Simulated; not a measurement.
Run report: Pd, single-point calculation

The run: single-point calculation of Pd (Fm-3m, 1 atom in the cell). Method and program: DFT, PBE, plane waves, PAW, no spin polarisation.

The structure derives from an entry of the Crystallography Open Database. Figures and captions count atoms from 1; the log counts them from 0 in places.

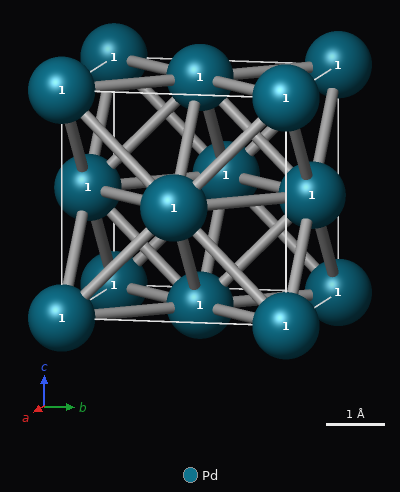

The input geometry (ball-and-stick view of the cell 4 times as large as that of the calculation, set on its symmetry axes, seen slightly off an axis; atoms are numbered from 1 in the order of the input). Near neighbours in the crystal (not all of them lie inside the picture): Pd has 12 Pd at 2.81 Å.

The input
```yaml
crystal:
  lattice:
    - [0.0, 1.9887267087, 1.9887267087]
    - [1.9887267087, 0.0, 1.9887267087]
    - [1.9887267087, 1.9887267087, 0.0]
  atoms:
    - { symbol: Pd, position: [0.0, 0.0, 0.0] }
basis:
  ecutwfc: 240.0
kpoints:
  mp_grid: { grid: [20, 20, 20] }
  band_path:
    path:
      - [[0.0, 0.0, 0.0], [0.5, 0.0, 0.5], [0.625, 0.25, 0.625]]
      - [[0.375, 0.375, 0.75], [0.0, 0.0, 0.0], [0.5, 0.5, 0.5], [0.5, 0.25, 0.75], [0.5, 0.0, 0.5]]
    npoints: 14
hamiltonian:
  xc: pbe
scf:
  occupations: { method: gaussian, width: 0.1 }
  n_extra_bands: 6
output:
  forces: true
  stress: true
  eigenvalues: true
  populations: true
  dos: { projected: true, de: 0.02, nscf_kmesh: { grid: [30, 30, 30] } }
  bader: true
  write_density: true
  write_potential: true
  elf: true
  volumetric_format: npy
```

Hardware: 1 thread of Arm Neoverse V2, 24 GiB of memory available, shared host.

Command:
```bash
dft run input.yaml --threads 1 --pin off --max-ram 2560MiB --backend cpu --events-out ev --progress --plain --runs-dir out
```

Log
```
Warning: basis.ecutwfc = 240 eV is below the records' recommended 420 eV, and the density's cutoff is lower with it unless basis.ecutrho_ratio is high enough to keep the records' density cutoff: compare with a run at a higher cutoff
scf.n_extra_bands = 6 over 9 filled bands (N_el = 18.0): the run solves 15 bands
Engine: dft, aarch64-unknown-linux-gnu
Pseudopotentials: kind: paw
Pseudopotential: Pd, paw, valence charge 18, recommended cutoff 420 eV (normal), Pd.paw
Functional definition: PBE
  parameter kappa = 0.804
  parameter beta = 0.06672455060314922
  exchange = pbe_x(kappa = kappa, mu = beta*pi^2/3)
  correlation = pbe_c(beta = beta)
Crystal: 1 atoms, lattice volume = 15.731 Å³
Basis set: ecut = 240 eV, 137 PW (Γ), exchange–correlation on 30×30×30 points (8 copies of the dense FFT grid, shifted against one another)
Bands: 15, of which v1, the nominal top of the filled ones, is band 9 counted from 1 (8 counted from 0)
Symmetry: 48 space group operations
Space group: Fm-3m (ITA 225), of the structure as read, at distance tolerance 2.5e-5 Å
k-points: 256 of 8000
Non-local potential: Pd, projectors of the file, l = 0: 2, l = 1: 2, l = 2: 2, l = 3: 1
PAW form: soft (Blöchl's): semilocal exchange-correlation on the pseudo side does not see the compensation charge
PAW one-centre angular grid: Pd, 590 points (default); XC on 64 Gauss nodes
Initial density: superposition of atomic densities (neutral atoms: chi_scale 0, normalization atom), corrected by the library's trained network
Initial wavefunctions: pseudopotential atomic-orbital guess
Functional: x = pbe(κ = 0.804, μ = 0.2195149727645171), c = pbe(β = 0.06672455060314922)
SCF iter   1: F=—  HF=-6970.308687 eV  |F-HF|=—  |Δ(HF+E_count)|=         —  Δρ=6.33e-2  dr2=2.82e-1  ethr=1.77e-3  ⟨swp⟩=5.0  Hψ=18623  notcnv=0  defer=168
preconditioner: auto → none  [metal: Δε(μ)=0.003 eV  Ē_g=17.596 eV  σ=0.100 eV  W_gap=0.02  n_scr=8 (ndim 8)  ℏωp=29.6 eV  f_vac=0.000  D(μ)=2.23/eV (n_scr^D=26)  sad-step TF]
SCF iter   2: F=—  HF=-6970.197668 eV  |F-HF|=—  |Δ(HF+E_count)|=   1.11e-1  Δρ=2.29e-2  dr2=2.20e-2  ethr=1.57e-3  ⟨swp⟩=2.9  Hψ=8960  notcnv=0  defer=350
SCF iter   3: F=—  HF=-6970.196577 eV  |F-HF|=—  |Δ(HF+E_count)|=   1.09e-3  Δρ=8.14e-3  dr2=3.36e-3  ethr=1.22e-4  ⟨swp⟩=1.0  Hψ=3493  notcnv=0  defer=350
SCF iter   4: F=—  HF=-6970.196281 eV  |F-HF|=—  |Δ(HF+E_count)|=   2.96e-4  Δρ=6.82e-4  dr2=4.20e-5  ethr=1.87e-5  ⟨swp⟩=2.3  Hψ=5788  notcnv=0  defer=350
SCF iter   5: F=—  HF=-6970.196320 eV  |F-HF|=—  |Δ(HF+E_count)|=   3.84e-5  Δρ=3.10e-5  dr2=1.35e-7  ethr=2.33e-7  ⟨swp⟩=2.4  Hψ=5321  notcnv=0  defer=350
SCF iter   6: F=-6970.196320 eV  HF=-6970.196320 eV  |F-HF|=1.44e-9  |Δ(HF+E_count)|=   4.58e-8  Δρ=4.08e-6  dr2=2.71e-9  ethr=5.56e-10  ⟨swp⟩=10.0  Hψ=21219  notcnv=0
SCF 1 converged in 6 iterations: F = -6970.196320 eV  dr2 = 2.71e-9
  greatest PAW one-centre occupation: 1.015 electrons in one spin orbital (limit 2), on the Pd atom at site 0 (counted from 0), in its partial waves of l = 1
NSCF: frozen V_eff on 86 k-points
NSCF: frozen V_eff on 752 k-points
SCF converged after 6 iterations
Free energy (F): -6970.196320 eV
Harris-Foulkes:  -6970.196320 eV  (|F-HF|=1.44e-9)
Internal energy: -6970.184482 eV  (E = F + TS)
E sigma→0 (E₀):  -6970.190401 eV
Entropy (-TS):   -0.011838 eV (-11.838 meV/atom)
Fermi energy:    18.115353 eV
--- Per-component energies (eV) ---
  E_band       = -168.173410
  E_kinetic    = 526.998605
  E_local      = -1831.443792  (includes V_loc(G=0)·N_el)
  E_nonlocal   = 203.431252
  E_hartree    = 737.838091
  E_xc         = -171.379572
  E_vxc        = -215.062801  (∫ρ·V_xc dr)
  E_paw        = -3746.649640  (= ΣΔE_a)
  E_vpaw       = -327.778622  (= ΣTr[D̂ρ^β])
  E_aug_tail   = 0.003146  (compensation charges beyond the density's cutoff)
  E_ewald      = -2688.982574
  E_smearing   = -0.011838  (= −TS)
  E_closure    = 0.000000  (closes the sum)
  Σ components = -6970.196320   (vs F -6970.196320, Δ=0.00e0)
--- Forces (eV/Å), atoms counted from 1 ---
  atom   1  Pd    -0.00000000     0.00000000     0.00000000
  max |Σ_I F_I| component: 9.45e-32 eV/Å
--- Stress (GPa, compression-positive) ---
        0.008397      -0.000000       0.000000
       -0.000000       0.008397       0.000000
       -0.000000       0.000000       0.008397
  P = ⅓ Tr σ = 0.0084 GPa (0.084 kbar)
--- Band table (eV; the first three rows and the last of 256) ---
  k-point 0: bands = ["-66.6019", "-31.9248", "-31.9248", "-31.9248", "11.5338", "15.4247", "15.4247", "15.4247", "17.0022", "17.0022", "35.2938", "39.8008", "39.8008", "39.8008", "44.7235"]
  k-point 1: bands = ["-66.6009", "-31.9301", "-31.9244", "-31.9244", "11.6197", "15.3997", "15.4541", "15.4541", "16.9923", "16.9923", "35.3688", "39.1678", "39.8848", "39.8848", "45.2203"]
  k-point 2: bands = ["-66.5982", "-31.9247", "-31.9212", "-31.9212", "11.8742", "15.3870", "15.5373", "15.5373", "16.9921", "16.9921", "35.5672", "37.8411", "40.1373", "40.1373", "44.9906"]
  k-point 255: bands = ["-66.5504", "-32.0118", "-32.0118", "-31.9339", "14.3221", "15.1923", "15.1923", "17.1636", "18.7287", "26.9757", "26.9757", "28.1349", "29.4486", "43.3567", "43.3567"]
--- Löwdin populations: 1 site ---
  site symbol       q [e]
     0     Pd     17.3774
  spilling = 0.034589 (of n_electrons = 18.000000)
--- Bader charges: 1 site ---
  site symbol  charge [e]  shift [e]
     0     Pd      0.0000     0.0000
  estimated error of the sums over rays = 1.4e-6 e
```

File bader_charges.tsv
```
# site	symbol	x_ang	y_ang	z_ang	partial_charge_e	electrons	volume_ang3	relative_density_drop	shared_charge_e	partial_wave_shift_e
# quadrature_error_electrons = 1.4e-6
0	Pd	0.0000	0.0000	0.0000	0.00000	46.00000	15.73	-	0.00000	0.00000
```

Key numbers

```tsv
quantity	value
outcome	converged
space group (tolerance 0.01 Å)	Fm-3m (225)
electrons treated	18
free energy	−6970.1963 eV
Fermi energy	18.115 eV
gap on the k-point mesh	none (metallic)
pressure	0.01 GPa
largest force (length of the vector)	under 0.001 eV/Å
wall time	7.3 s
peak memory	0.29 GiB
```

These settings are looser than, or depart from, a standard set-up, so the numbers are not reference values for this system. Results for this metal are sensitive to the k-point mesh. The program warns: the cutoff is below the recommended one.
